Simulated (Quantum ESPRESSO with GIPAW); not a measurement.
# Li₁₄P₂N₆O₃: ³¹P shift tensor and powder pattern

Li₁₄P₂N₆O₃, trigonal, space group P3̄ (No. 147). GIPAW with PBEsol, as programmed for Quantum ESPRESSO, gave the shielding tensors, after the atoms had been relaxed in the given cell. The plot shows what the P site would give in a powder that doesn't spin, from the shielding tensor alone; couplings to other nuclei are left out, and 2.7 ppm of broadening is added. No reference line is used, so all values count from the isotropic shift.

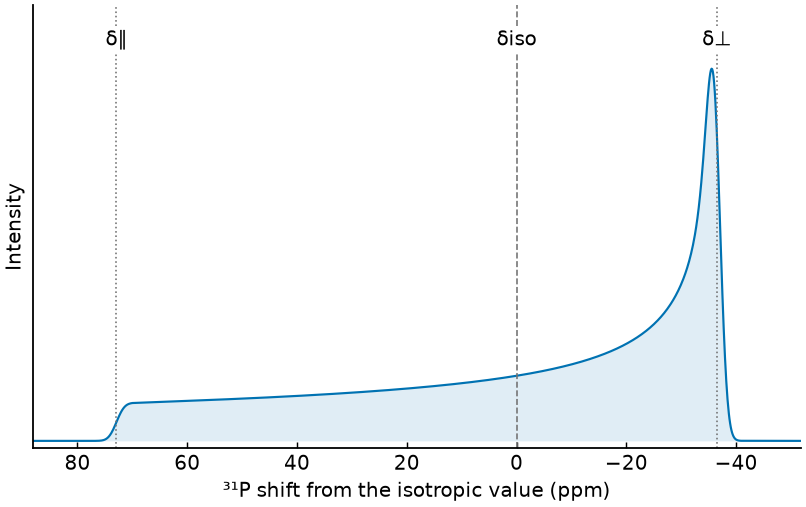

Each P atom has one O and three N at 1.64 to 1.76 Å. Two of the three principal shifts coincide, so the pattern has one high edge at δ⊥ = −36.4 ppm, where the field lies across the unique axis, and runs out at δ∥ = 72.9 ppm, where it lies along it. Far more crystallites have the axis across the field than along it, which is why the edge at δ⊥ is the high one. The span is 109.3 ppm and the skew −1.00. Fast spinning at the magic angle would gather all this into one line at zero, the mean of the three.

Unless a measurement is named, the values are calculated.

Wall times in the study that this comes from, which may hold more runs than are used here (PBEsol, Li14P2N6O3, 25 atoms, k-mesh 3×3×2, cutoff 40 Ry), all on 4 MPI ranks of Arm Neoverse V1, shared host:

| program | run | wall time |
| --- | --- | --- |
| Quantum ESPRESSO's pw.x | SCF | 73 s |
| Quantum ESPRESSO's gipaw.x | NMR shieldings | 16 min |

Each time is that of one step. Some steps read the files of earlier runs, which need not all be listed here.

[This study's Quantum ESPRESSO runs used a patched development version (8.0dev).]
